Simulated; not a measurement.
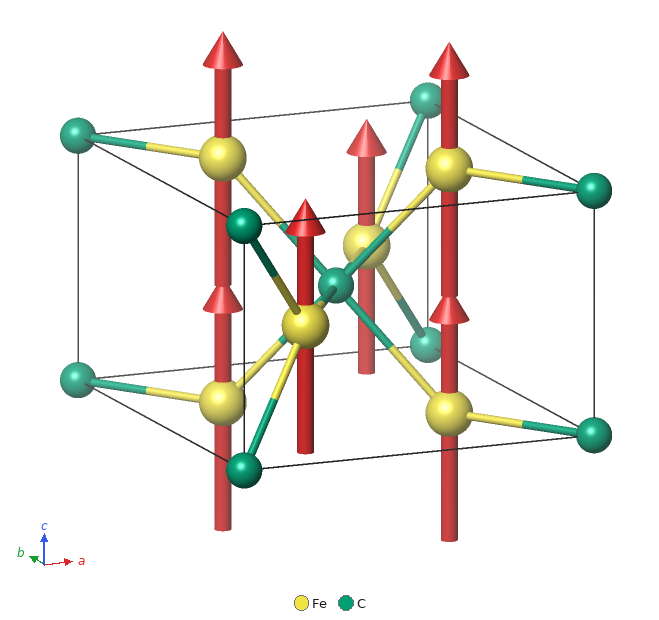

Shown here is a ball-and-stick view of the crystal, taken slightly off an axis. Thin lines show the simulation cell, with boundary atoms drawn in all their periodic places. Arrows are the site magnetic moments above 0.25 μB (those induced on non-metal atoms are left out); longer means larger, in their computed directions (spin part only); red points roughly along the largest moment (counted as +), blue roughly against it and purple across it.

This is the state reached for Fe2C. Setup: DFT PBE, spin-orbit coupling, plane waves, PAW; a 420 eV plane-wave basis, k-points on an 8×6×10 grid, Gaussian smearing of 0.05 eV, spinor wavefunctions.

**What is the magnetic arrangement?**

Ferromagnetic (within this cell). Site moments: 4 Fe +1.6 μB. The net spin moment of the whole cell is 6.5 μB.

Origin of the cell: an entry, possibly a prediction, of the Crystallography Open Database. It was relaxed at fixed volume with DFT PBE, spin-orbit coupling, plane waves, PAW.

Run time: the PBE fixed-volume relaxation with spin-orbit coupling behind this (6 atoms in its input) took 3.7 min (wall time) on 4 threads of Arm Neoverse V2, with a peak memory of 1.5 GiB. The host was shared, so the time is rough. The program was a development build.
